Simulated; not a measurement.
Ti4ClO8: geometry relaxation (part 1 of 3)

Ti4ClO8 (slab, 26 atoms in the cell), computed with DFT PBEsol, scalar-relativistic, plane waves, PAW, PAW set soft_1, no spin polarisation.

The structure derives from an entry of the Crystallography Open Database. The input holds or restrains some coordinates. It belongs to a series of runs on one base structure; here: end point B relaxed.

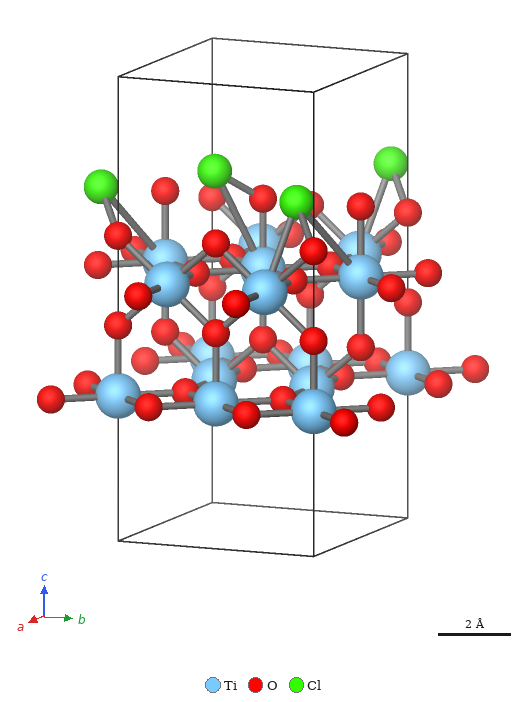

Figure 1. The starting structure (ball-and-stick view of the cell of the calculation, with the vacuum cut short, seen slightly off an axis; bonded neighbours outside the cell are drawn too). An atom can appear more than once, as a periodic image.

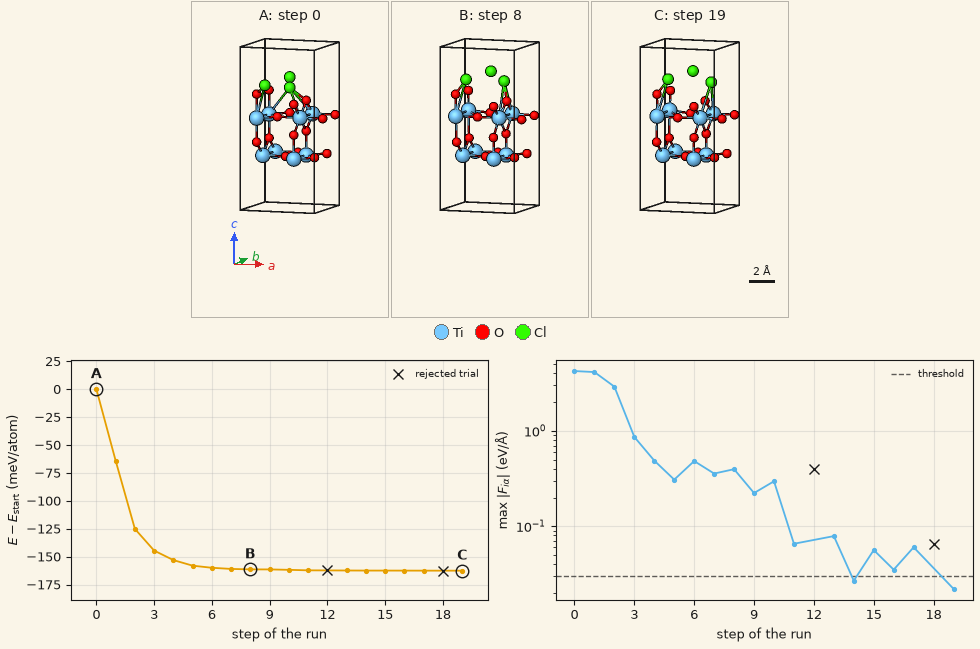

Figure 2. Frames of the restrained relaxation (ball-and-stick view of the cell of the calculation, with the vacuum cut short (origin shifted), seen slightly off an axis) above the curves, on which the letters mark them (the first geometry is step 0 here and step 1 in the log).

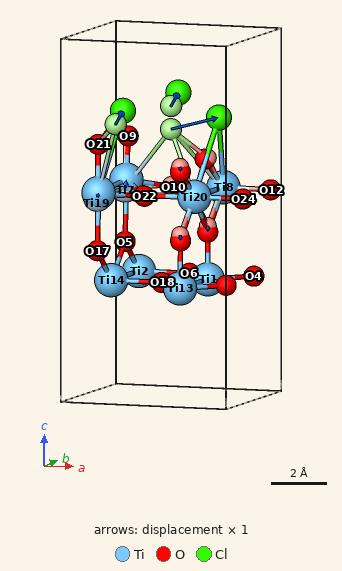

Figure 3. Start (faint) and end (solid) with the displacements as blue arrows, at true length (ball-and-stick view of the cell of the calculation, with the vacuum cut short (origin shifted), seen slightly off an axis). Over 19 geometry steps the energy falls by 163 meV per atom. The largest force component left free by the constraints goes from 4.2 to 0.022 eV/Å. The line search rejected the trial steps at points 12, 18 (counted from 0) and went back. The largest move is that of Cl25, 1.86 Å. By element the largest moves are Cl 1.86 Å, Ti 0.33 Å, O 0.23 Å. The lattice vectors keep their values. Distances before and after: Ti7–Cl25 3.387 → 4.401 Å, Ti20–Cl25 2.681 → 3.221 Å, Ti8–Cl25 3.617 → 3.221 Å, Ti7–O9 1.991 → 1.627 Å. Among the angles that change: Ti20–O11–Cl25 89.4° → 123.8°, Ti19–O21–Cl26 121.2° → 142.5°, Ti8–O11–Cl25 143.3° → 123.9°. (Atoms are counted from 1 in the order of the input.)

The input that produced these results follows, with the program's output.

**Input**
```yaml
crystal:
  lattice:
    - [6.520514, 0.0, 0.0]
    - [0.0, 5.9464, 0.0]
    - [0.0, 0.0, 16.25097]
  atoms:
    - { symbol: Ti, position: [0.0, 0.0, 0.06153479] }
    - { symbol: Ti, position: [0.50000004, 0.25, 0.06153479] }
    - { symbol: O, position: [0.0, 0.0, 0.1840329] }
    - { symbol: O, position: [0.19470001, 0.25, 0.06153479] }
    - { symbol: O, position: [0.50000004, 0.0, 0.13965592] }
    - { symbol: O, position: [0.80530006, 0.25, 0.06153479] }
    - { symbol: Ti, position: [0.50000004, 0.0, 0.26215403] }
    - { symbol: Ti, position: [0.0, 0.25, 0.26215403] }
    - { symbol: O, position: [0.50000004, 0.0, 0.38465213] }
    - { symbol: O, position: [0.69470005, 0.25, 0.26215403] }
    - { symbol: O, position: [1.00000007, 0.0, 0.34027516] }
    - { symbol: O, position: [0.30530002, 0.25, 0.26215403] }
    - { symbol: Ti, position: [0.0, 0.5, 0.06153479] }
    - { symbol: Ti, position: [0.50000004, 0.75, 0.06153479] }
    - { symbol: O, position: [0.0, 0.5, 0.1840329] }
    - { symbol: O, position: [0.19470001, 0.75, 0.06153479] }
    - { symbol: O, position: [0.50000004, 0.5, 0.13965592] }
    - { symbol: O, position: [0.80530006, 0.75, 0.06153479] }
    - { symbol: Ti, position: [0.50000004, 0.5, 0.26215403] }
    - { symbol: Ti, position: [0.0, 0.75, 0.26215403] }
    - { symbol: O, position: [0.50000004, 0.5, 0.38465213] }
    - { symbol: O, position: [0.69470005, 0.75, 0.26215403] }
    - { symbol: O, position: [1.00000007, 0.5, 0.34027516] }
    - { symbol: O, position: [0.30530002, 0.75, 0.26215403] }
    - { symbol: Cl, position: [0.83333339, 0.83333333, 0.4098814] }
    - { symbol: Cl, position: [0.66666671, 0.33333333, 0.4394181] }
basis:
  ecutwfc: 420.0
kpoints:
  mp_grid: { grid: [2, 2, 1] }
hamiltonian:
  xc: pbesol
  pseudopotentials: { kind: paw, paw: { folder: soft_1 } }
scf:
  occupations: { method: gaussian, width: 0.02 }
  lower_state_search: "off"
relax:
  f_tol: 0.03
  max_steps: 60
  adjacent_minimum: "off"
  constraints: [{ sites: [0, 1, 3, 4, 5, 12, 13, 15, 16, 17] }]
```

Launch command:
```bash
dft run input.yaml --threads 2 --pin off --max-ram 5120MiB --backend cpu --events-out ev --progress --plain --runs-dir out
```

**Output**
```
Warning: [file] the record states the generating functional pbe (its physics header spells it `PBE`), which answers neither for hamiltonian.xc's functional nor for the pbesol family's — results may be inconsistent (PPs are generated against a specific XC)
Warning: [file] the record states the generating functional pbe (its physics header spells it `PBE`), which answers neither for hamiltonian.xc's functional nor for the pbesol family's — results may be inconsistent (PPs are generated against a specific XC)
Warning: [file] the record states the generating functional pbe (its physics header spells it `PBE`), which answers neither for hamiltonian.xc's functional nor for the pbesol family's — results may be inconsistent (PPs are generated against a specific XC)
Engine: dft, aarch64-unknown-linux-gnu
Pseudopotentials: kind: paw
Pseudopotential: Ti, paw, valence charge 12, recommended cutoff 420 eV (normal), [file]
Pseudopotential: O, paw, valence charge 6, recommended cutoff 420 eV (normal), [file]
Pseudopotential: Cl, paw, valence charge 7, recommended cutoff 420 eV (normal), [file]
Functional definition: PBEsol
  exchange = pbesol_x
  correlation = pbesol_c
Crystal: 26 atoms, lattice volume = 630.108 Å³
Basis set: ecut = 420 eV, 12269 PW (Γ), exchange–correlation on 90×80×240 points (8 copies of the dense FFT grid, shifted against one another)
Bands: 129, of which v1, the nominal top of the filled ones, is band 103 counted from 1 (102 counted from 0)
Symmetry: 1 space group operations
Space group: P1 (ITA 1), of the structure as read, at distance tolerance 8.6e-5 Å
k-points: 4
Non-local potential: Ti, projectors of the file, l = 0: 3, l = 1: 2, l = 2: 3, l = 3: 1
Non-local potential: O, projectors of the file, l = 0: 2, l = 1: 2, l = 2: 1
Non-local potential: Cl, projectors of the file, l = 0: 2, l = 1: 2, l = 2: 1
PAW form: soft (Blöchl's): semilocal exchange-correlation on the pseudo side does not see the compensation charge
PAW frozen core: Ti, regenerated for the run's functional, and the local potential with it (the file was generated under x = pbe(κ = 0.804, μ = 0.2195149727645171), c = pbe(β = 0.06672455060314922))
PAW frozen core: O, regenerated for the run's functional, and the local potential with it (the file was generated under x = pbe(κ = 0.804, μ = 0.2195149727645171), c = pbe(β = 0.06672455060314922))
PAW frozen core: Cl, regenerated for the run's functional, and the local potential with it (the file was generated under x = pbe(κ = 0.804, μ = 0.2195149727645171), c = pbe(β = 0.06672455060314922))
PAW one-centre angular grid: Ti, 590 points (default); XC on 64 Gauss nodes
PAW one-centre angular grid: O, 110 points (default); XC on 64 Gauss nodes
PAW one-centre angular grid: Cl, 110 points (default); XC on 64 Gauss nodes
Initial density: superposition of atomic densities (neutral atoms: chi_scale 0, normalization atom)
Initial wavefunctions: pseudopotential atomic-orbital guess
Functional: x = pbesol(κ = 0.804, μ = 0.12345679012345678), c = pbesol(β = 0.046)
SCF iter   1: F=—  HF=-30940.392913 eV  |F-HF|=—  |Δ(HF+E_count)|=         —  Δρ=1.49e-1  dr2=2.32e2  ethr=3.10e-3  ⟨swp⟩=6.0  Hψ=1862  notcnv=0
preconditioner: auto → LDOS  [metal: Δε(μ)=0.010 eV  Ē_g=11.935 eV  σ=0.020 eV  W_gap=0.28  n_scr=126 (ndim 8)  ℏωp=17.6 eV  f_vac=0.466  D(μ)=27.52/eV (n_scr^D=230)  β→1.0]
SCF iter   2: F=—  HF=-31000.843586 eV  |F-HF|=—  |Δ(HF+E_count)|=    6.05e1  Δρ=3.72e-1  dr2=1.42e3  ethr=3.10e-3  ⟨swp⟩=7.8  Hψ=1459  notcnv=0  defer=73  recentre
SCF iter   3: F=—  HF=-30916.011672 eV  |F-HF|=—  |Δ(HF+E_count)|=    8.48e1  Δρ=8.36e-2  dr2=8.02e1  ethr=3.10e-3  ⟨swp⟩=4.0  Hψ=1392  notcnv=0  defer=69
SCF iter   4: F=—  HF=-30904.863849 eV  |F-HF|=—  |Δ(HF+E_count)|=    1.11e1  Δρ=3.58e-2  dr2=2.50e1  ethr=3.10e-3  ⟨swp⟩=3.2  Hψ=940  notcnv=0  defer=77
SCF iter   5: F=—  HF=-30902.692931 eV  |F-HF|=—  |Δ(HF+E_count)|=    2.17e0  Δρ=2.85e-2  dr2=7.83e0  ethr=3.10e-3  ⟨swp⟩=3.5  Hψ=641  notcnv=0  defer=70
SCF iter   6: F=—  HF=-30901.993292 eV  |F-HF|=—  |Δ(HF+E_count)|=   7.00e-1  Δρ=2.70e-2  dr2=1.08e1  ethr=3.10e-3  ⟨swp⟩=2.8  Hψ=653  notcnv=0  defer=70
SCF iter   7: F=—  HF=-30901.966595 eV  |F-HF|=—  |Δ(HF+E_count)|=   2.67e-2  Δρ=1.67e-2  dr2=2.12e0  ethr=3.10e-3  ⟨swp⟩=2.8  Hψ=625  notcnv=0  defer=65
SCF iter   8: F=—  HF=-30901.811161 eV  |F-HF|=—  |Δ(HF+E_count)|=   1.55e-1  Δρ=8.61e-3  dr2=1.91e0  ethr=1.03e-3  ⟨swp⟩=5.2  Hψ=709  notcnv=0  defer=65
SCF iter   9: F=—  HF=-30901.827581 eV  |F-HF|=—  |Δ(HF+E_count)|=   1.64e-2  Δρ=5.71e-3  dr2=5.61e-1  ethr=9.28e-4  ⟨swp⟩=2.8  Hψ=556  notcnv=0  defer=71
SCF iter  10: F=—  HF=-30901.821862 eV  |F-HF|=—  |Δ(HF+E_count)|=   5.72e-3  Δρ=8.12e-3  dr2=1.69e0  ethr=2.72e-4  ⟨swp⟩=3.0  Hψ=527  notcnv=0  defer=70  recentre
SCF iter  11: F=—  HF=-30901.816813 eV  |F-HF|=—  |Δ(HF+E_count)|=   5.05e-3  Δρ=3.02e-3  dr2=2.17e-1  ethr=2.72e-4  ⟨swp⟩=1.2  Hψ=486  notcnv=0  defer=70
SCF iter  12: F=—  HF=-30901.815758 eV  |F-HF|=—  |Δ(HF+E_count)|=   1.06e-3  Δρ=1.07e-3  dr2=2.51e-2  ethr=1.05e-4  ⟨swp⟩=1.5  Hψ=453  notcnv=0  defer=70
SCF iter  13: F=—  HF=-30901.815439 eV  |F-HF|=—  |Δ(HF+E_count)|=   3.19e-4  Δρ=5.75e-4  dr2=5.16e-3  ethr=1.22e-5  ⟨swp⟩=2.0  Hψ=677  notcnv=0  defer=70
SCF iter  14: F=—  HF=-30901.815373 eV  |F-HF|=—  |Δ(HF+E_count)|=   6.63e-5  Δρ=4.24e-4  dr2=1.63e-3  ethr=2.51e-6  ⟨swp⟩=1.5  Hψ=548  notcnv=0  defer=70
SCF iter  15: F=—  HF=-30901.815522 eV  |F-HF|=—  |Δ(HF+E_count)|=   1.50e-4  Δρ=4.50e-4  dr2=1.42e-3  ethr=7.90e-7  ⟨swp⟩=2.0  Hψ=514  notcnv=0  defer=70
SCF iter  16: F=—  HF=-30901.815565 eV  |F-HF|=—  |Δ(HF+E_count)|=   4.25e-5  Δρ=3.14e-4  dr2=6.31e-4  ethr=6.88e-7  ⟨swp⟩=1.0  Hψ=484  notcnv=0  defer=70
SCF iter  17: F=—  HF=-30901.815561 eV  |F-HF|=—  |Δ(HF+E_count)|=   3.93e-6  Δρ=2.00e-4  dr2=4.86e-4  ethr=3.06e-7  ⟨swp⟩=1.8  Hψ=449  notcnv=0  defer=70
SCF iter  18: F=—  HF=-30901.815564 eV  |F-HF|=—  |Δ(HF+E_count)|=   3.26e-6  Δρ=1.33e-4  dr2=1.67e-4  ethr=2.36e-7  ⟨swp⟩=1.2  Hψ=447  notcnv=0  defer=70
SCF iter  19: F=—  HF=-30901.815574 eV  |F-HF|=—  |Δ(HF+E_count)|=   1.00e-5  Δρ=8.51e-5  dr2=7.02e-5  ethr=8.12e-8  ⟨swp⟩=2.0  Hψ=624  notcnv=0  defer=70
SCF iter  20: F=—  HF=-30901.815573 eV  |F-HF|=—  |Δ(HF+E_count)|=   1.28e-6  Δρ=5.54e-5  dr2=2.43e-5  ethr=3.41e-8  ⟨swp⟩=2.0  Hψ=451  notcnv=0  defer=70
SCF iter  21: F=-30901.815563 eV  HF=-30901.815576 eV  |F-HF|=1.36e-5  |Δ(HF+E_count)|=   3.38e-6  Δρ=4.39e-5  dr2=2.07e-5  ethr=1.09e-8  ⟨swp⟩=4.2  Hψ=1452  notcnv=0
SCF 1 converged in 21 iterations: F = -30901.815563 eV  dr2 = 2.07e-5
  greatest PAW one-centre occupation: 0.999 electrons in one spin orbital (limit 2), on the Ti atom at site 1 (counted from 0), in its partial waves of l = 0
relax step   1: F+E_penalty+E_count = -30901.81556284 eV  Δ(F+E_penalty+E_count) = +0.000e0 eV  max|allowed force component| = 4.223e0 eV/Å  Δτ_max = 0.0000 Å  (21 SCF iters, dr2 threshold 2.25e-5 eV, accepted)
Initial density: handed on by an earlier stage of this run
Initial wavefunctions: those handed on with the density
iter 1 solved again at ethr=2.08e-3 eV; its pass at ethr=3.10e-3 eV (dr2=4.29e0 eV) is discarded
SCF iter   1: F=—  HF=-30903.755904 eV  |F-HF|=—  |Δ(HF+E_count)|=         —  Δρ=1.82e-2  dr2=4.43e0  ethr=2.08e-3  ⟨swp⟩=1.0  Hψ=1761  notcnv=0  defer=62
[...]
preconditioner: auto → LDOS  [metal: Δε(μ)=0.017 eV  Ē_g=8.980 eV  σ=0.020 eV  W_gap=0.45  n_scr=126 (ndim 8)  ℏωp=17.6 eV  f_vac=0.486  D(μ)=36.10/eV (n_scr^D=352)  β→1.0]
relax step   2: F+E_penalty+E_count = -30903.47972710 eV  Δ(F+E_penalty+E_count) = -1.664e0 eV  max|allowed force component| = 4.122e0 eV/Å  Δτ_max = 0.1968 Å  (9 SCF iters, dr2 threshold 1.00e-4 eV, accepted)
preconditioner: auto → LDOS  [insulator: Δε(μ)=0.020 eV  Ē_g=9.153 eV  σ=0.020 eV  W_gap=0.52  n_scr=126 (ndim 8)  ℏωp=17.6 eV  f_vac=0.486  D(μ)=30.69/eV (n_scr^D=276)  ε∞_Penn≈4.7  β→1.0]
  greatest PAW one-centre occupation: 0.998 electrons in one spin orbital (limit 2), on the Ti atom at site 13 (counted from 0), in its partial waves of l = 0
relax step   3: F+E_penalty+E_count = -30905.06857318 eV  Δ(F+E_penalty+E_count) = -1.589e0 eV  max|allowed force component| = 2.898e0 eV/Å  Δτ_max = 0.1952 Å  (19 SCF iters, dr2 threshold 1.00e-4 eV, accepted)
preconditioner: auto → LDOS  [metal: Δε(μ)=0.013 eV  Ē_g=9.085 eV  σ=0.020 eV  W_gap=0.36  n_scr=126 (ndim 8)  ℏωp=17.6 eV  f_vac=0.484  D(μ)=53.52/eV (n_scr^D=642)  β→1.0]
  greatest PAW one-centre occupation: 0.998 electrons in one spin orbital (limit 2), on the Ti atom at site 1 (counted from 0), in its partial waves of l = 0
relax step   4: F+E_penalty+E_count = -30905.57387459 eV  Δ(F+E_penalty+E_count) = -5.053e-1 eV  max|allowed force component| = 8.616e-1 eV/Å  Δτ_max = 0.1949 Å  (16 SCF iters, dr2 threshold 1.00e-4 eV, accepted)
preconditioner: auto → LDOS  [metal: Δε(μ)=0.014 eV  Ē_g=9.116 eV  σ=0.020 eV  W_gap=0.37  n_scr=126 (ndim 8)  ℏωp=17.6 eV  f_vac=0.479  D(μ)=53.18/eV (n_scr^D=642)  β→1.0]
relax step   5: F+E_penalty+E_count = -30905.79505842 eV  Δ(F+E_penalty+E_count) = -2.212e-1 eV  max|allowed force component| = 4.869e-1 eV/Å  Δτ_max = 0.2000 Å  (13 SCF iters, dr2 threshold 6.56e-5 eV, accepted)
preconditioner: auto → LDOS  [metal: Δε(μ)=0.016 eV  Ē_g=9.127 eV  σ=0.020 eV  W_gap=0.42  n_scr=126 (ndim 8)  ℏωp=17.6 eV  f_vac=0.476  D(μ)=49.99/eV (n_scr^D=578)  β→1.0]
relax step   6: F+E_penalty+E_count = -30905.92503612 eV  Δ(F+E_penalty+E_count) = -1.300e-1 eV  max|allowed force component| = 3.078e-1 eV/Å  Δτ_max = 0.2000 Å  (13 SCF iters, dr2 threshold 2.09e-5 eV, accepted)
preconditioner: auto → LDOS  [metal: Δε(μ)=0.014 eV  Ē_g=9.122 eV  σ=0.020 eV  W_gap=0.38  n_scr=126 (ndim 8)  ℏωp=17.6 eV  f_vac=0.474  D(μ)=53.05/eV (n_scr^D=642)  β→1.0]
relax step   7: F+E_penalty+E_count = -30905.97407550 eV  Δ(F+E_penalty+E_count) = -4.904e-2 eV  max|allowed force component| = 4.817e-1 eV/Å  Δτ_max = 0.2000 Å  (12 SCF iters, dr2 threshold 3.03e-5 eV, accepted)
preconditioner: auto → LDOS  [metal: Δε(μ)=0.015 eV  Ē_g=9.140 eV  σ=0.020 eV  W_gap=0.39  n_scr=126 (ndim 8)  ℏωp=17.6 eV  f_vac=0.473  D(μ)=45.33/eV (n_scr^D=494)  β→1.0]
relax step   8: F+E_penalty+E_count = -30906.00089417 eV  Δ(F+E_penalty+E_count) = -2.682e-2 eV  max|allowed force component| = 3.564e-1 eV/Å  Δτ_max = 0.2000 Å  (11 SCF iters, dr2 threshold 9.28e-5 eV, accepted)
preconditioner: auto → LDOS  [metal: Δε(μ)=0.013 eV  Ē_g=9.115 eV  σ=0.020 eV  W_gap=0.35  n_scr=126 (ndim 8)  ℏωp=17.6 eV  f_vac=0.471  D(μ)=49.32/eV (n_scr^D=570)  β→1.0]
relax step   9: F+E_penalty+E_count = -30906.01165710 eV  Δ(F+E_penalty+E_count) = -1.076e-2 eV  max|allowed force component| = 3.959e-1 eV/Å  Δτ_max = 0.1500 Å  (7 SCF iters, dr2 threshold 6.95e-5 eV, accepted)
preconditioner: auto → LDOS  [metal: Δε(μ)=0.016 eV  Ē_g=9.133 eV  σ=0.020 eV  W_gap=0.43  n_scr=126 (ndim 8)  ℏωp=17.6 eV  f_vac=0.471  D(μ)=46.83/eV (n_scr^D=530)  β→1.0]
```

Timing: the PBEsol relaxation behind this (26 atoms in its input) needed 4.2 min on 2 threads of Arm Neoverse V2, with a peak memory of 1.3 GiB. The host was shared, so the time is rough. The program was a development build.
